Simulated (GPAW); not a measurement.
# KBr: what the settings do to the optical spectrum, part 2 of 2

Settings are changed, step by step, from a base run on KBr.

GPAW 26.7.0; DFT, PBE, plane-wave PAW (GPAW data sets), scalar-relativistic, RPA, optical limit.

So far. Step 5 (Tetrahedron sum): ε∞ hardly moves (2.357 to 2.354) and the main peak goes from 7.28 to 7.31 eV, at about the same cost with the bands' step included (this step alone took 29 s, against 26 s). Step 6 (Scissors of 1.5 eV): ε∞ goes from 2.36 to 2.19 and the main peak goes from 7.28 to 8.78 eV, at about the same cost with the bands' step included (this step alone took 26 s, against 26 s).

## Step 8: ALDA kernel (continued)

Level of this step: DFT, PBE, plane-wave PAW (GPAW data sets), scalar-relativistic, linear-response TDDFT with the ALDA kernel, optical limit (GPAW).

The Im ε has structure finer than the step of the table below, so its rows give means over 2 eV, whole bins alone (the curve runs from 0 to 19.9 eV). Peaks (eV: height): base run 7.3: 2.98, 9.9: 2.50, 16.3: 1.33; ALDA kernel 6.9: 3.74, 9.4: 3.12, 15.2: 1.26, 18.6: 0.994.

The runs together. Im ε against photon energy; means over each step:

```tsv
photon energy (eV)	base run	ALDA kernel
2	0.00913	0.0117
4	0.133	0.183
6	1.22	1.84
8	1.96	2.01
10	2.21	2.53
12	0.950	0.801
14	0.351	0.477
16	0.922	0.994
18	0.689	0.714
```

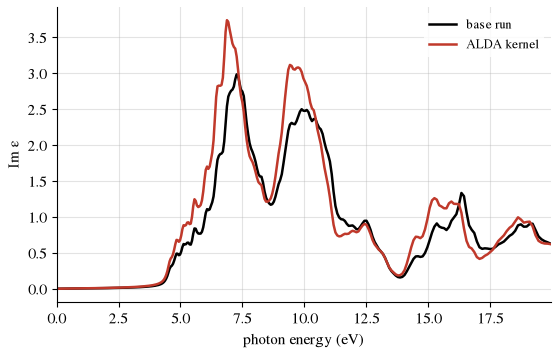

Im ε against photon energy.

ε∞ goes from 2.36 to 2.56 and the main peak goes from 7.28 to 6.89 eV, at about the same cost with the bands' step included (this step alone took 27 s, against 26 s).

## Step 9: Broadening, 0.5 eV

Only the lines' width or shape changes, not the transitions.

This step: DFT, PBE, plane-wave PAW (GPAW data sets), scalar-relativistic, RPA, optical limit (GPAW 26.7.0).

The input, df.py:

```python
from gpaw.response.df import DielectricFunction

df = DielectricFunction('full.gpw', frequencies={'type': 'nonlinear', 'domega0': 0.03, 'omega2': 8},
                        ecut=50,
                        eta=0.5,
                        nbands=43,
                        txt='df.txt')
for direction in ['x']:
    df.get_dielectric_function(xc='RPA', direction=direction, filename=f'df_{direction}.csv')
```

Command:

```console
> OMP_NUM_THREADS=1 python df.py
```

The log of the run:

```text
Using integrator: PointIntegrator
NonLinearFrequencyDescriptor(from 0.000 to 63.145 eV, 494 points)
Nonperiodic BCs:  [False False False]
Using integrator: PointIntegrator
NonLinearFrequencyDescriptor(from 0.000 to 63.145 eV, 494 points)
Nonperiodic BCs:  [False False False]

Calculating chi0 body with:
    Ground state adapter containing:
    Number of spins: 1
    Number of kpoints: 4096
    Number of irreducible kpoints: 145
    Number of completely occupied states: 8
    Number of partially occupied states: 8

    Linear response parametrization:
    q_c: [0.0, 0.0, 0.0]
[...]
Calculating chi0 optical extensions with:
    Ground state adapter containing:
    Number of spins: 1
    Number of kpoints: 4096
    Number of irreducible kpoints: 145
    Number of completely occupied states: 8
    Number of partially occupied states: 8

    Linear response parametrization:
    Number of frequency points: 494
    Planewave cutoff: 50.0
    Number of bands: 43
    Number of planewaves: 59
    Broadening (eta): 0.5
Integrating chi0 head and wings.

Symmetries of q_c:
    Direct symmetries (Uq -> q): 48
    Indirect symmetries (TUq -> q): 0
In total 48 allowed symmetries.

145 groups of equivalent kpoints. 96.4599609375% reduction.

Integral kind: spectral function wings
```

Run time: 26 s. Hardware: 1 thread of Arm Neoverse V2, shared host; peak memory 0.3 GiB.

Read-outs, printed or worked out from the files:

- electronic dielectric constant ε∞, mean over x, y and z (by symmetry where fewer were run): 2.352
- main peak of Im epsilon, first axis: 7.297 eV

The Im ε has structure finer than the step of the table below, so its rows give means over 1 eV, whole bins alone (the curve runs from 0 to 19.9 eV). Peaks (eV: height): base run 7.3: 2.98, 9.9: 2.50, 16.3: 1.33; broadening, 0.5 eV 7.3: 2.11, 10.0: 2.02, 16.3: 0.907.

The runs together. The Im ε by photon energy; means over each step:

```tsv
photon energy (eV)	base run	broadening, 0.5 eV
1	0.00378	0.0187
2	0.00870	0.0428
3	0.0175	0.0847
4	0.0609	0.203
5	0.502	0.559
6	1.04	1.11
7	2.51	1.93
8	1.86	1.77
9	1.61	1.66
10	2.40	1.98
11	1.68	1.54
12	0.893	0.966
13	0.579	0.647
14	0.252	0.449
15	0.649	0.652
16	1.01	0.863
17	0.707	0.742
18	0.659	0.687
19	0.853	0.748
```

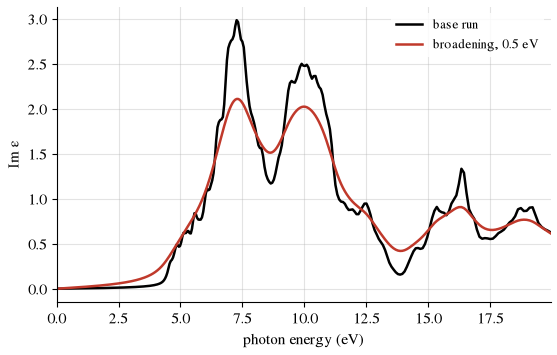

Im ε against photon energy.

ε∞ hardly moves (2.357 to 2.352) and the main peak goes from 7.28 to 7.30 eV, at about the same cost with the bands' step included (this step alone took 26 s, against 26 s).

## Step 10: The ladder

Missteps, static runs and runs along another axis are left out of this table.

Times include the step that made the bands; memory is that of the last step alone.

Times are for 1 thread of Arm Neoverse V2, shared host. The series side by side:

```tsv
no.	run	electronic dielectric constant ε∞, mean over x, y and z (by symmetry where fewer were run)	main peak of Im epsilon, first axis (eV)	time	memory (GiB)
1	dielectric function, RPA	2.357	7.281	4.4 min	0.3
2	tetrahedron sum	2.354	7.307	4.4 min	0.31
3	scissors of 1.5 eV	2.187	8.784	4.4 min	0.3
4	ALDA kernel	2.561	6.894	4.4 min	0.61
5	broadening, 0.5 eV	2.352	7.297	4.4 min	0.3
```

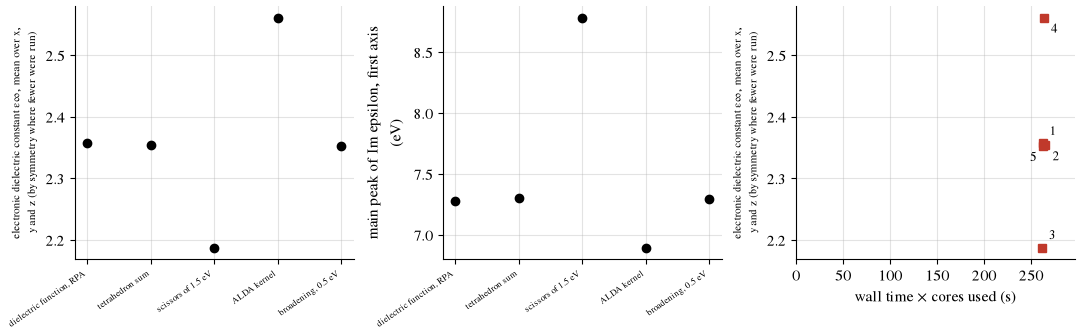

The series as plots; the last panel sets the first result against cost, with the runs numbered as in the table.

## Step 11: What came out

| Property | Result |
| --- | --- |
| electronic dielectric constant ε∞, mean over x, y and z (by symmetry where fewer were run) (RPA) | 2.36 |
| main peak of Im epsilon, first axis | 7.28 eV |

**Reading.** ε∞, missteps apart, moves most in “ALDA kernel” (+9 %) and “scissors of 1.5 eV” (-7 %). It changes by under 1 % in “broadening, 0.5 eV” and “tetrahedron sum”. On the mesh the gap is 4.44 eV and the least direct gap 4.44 eV. Across the runs of step 10 the electronic dielectric constant ε∞, mean over x, y and z (by symmetry where fewer were run) runs from 2.19 (scissors of 1.5 eV) to 2.56 (ALDA kernel). In the base spectrum excitons and phonon-assisted transitions are missing; PBE gaps are as a rule too small, which pulls the onset down and ε∞ up. The sum runs over mesh points, so small or evenly spaced maxima can still be ripples of the mesh.

[Machine, clock and banner lines and Python warnings are left out of the logs.]

[Logs are printed without paths, hosts, clocks, repeated set-up lines and the standing remarks that a program may print on its own settings, such as how far it seeks lower states.]

[Hosts, paths, dates, database ids (printed as entryN), source tags and the programs' standing remarks are cut or masked in the printed files.]
